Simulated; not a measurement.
# Phonon dispersion of SrO

SrO, cubic, space group Fm3̄m (No. 225), a = 5.065 Å. Frequencies computed with LDA from the forces in 4 × 4 × 4 supercells with displaced atoms (a plane-wave cutoff of 420 eV and 8 × 8 × 8 k-points for the unit cell), at the computed lattice constants. The density of states beside it is slightly smoothed.

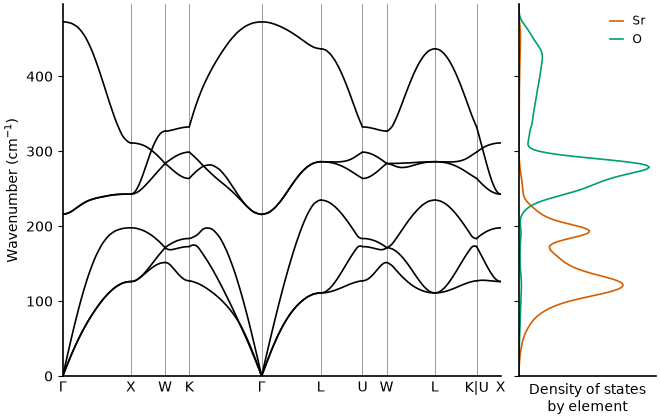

The primitive cell holds two atoms, which makes six branches: three acoustic ones and three optical ones. The top of the dispersion is 473 cm⁻¹, reached at Γ. In the lowest 30 % of the frequency range Sr has 97 % of the density of states, in the highest quarter O has 95 %. Along Γ–X, for example, the two lowest branches coincide: they are the transverse acoustic pair, which reaches 126 cm⁻¹ at X. Close to Γ the long-range electric field of the longitudinal optical vibrations matters: towards X the highest mode starts at 473 cm⁻¹, while without that field no zone-centre mode would lie above 216 cm⁻¹.

Cost of the run (finite-displacement phonons and thermal conductivity, LDA, SrO, 2 atoms in the unit cell, k-mesh 8×8×8, cutoff 420 eV, supercell 4×4×4, third-order supercell 4×4×4, dense mesh 21×21×21): 2.9 min of wall time on 1 × NVIDIA GB200 (shared by up to 2 runs) with 18 threads of Arm Neoverse V2, shared host.
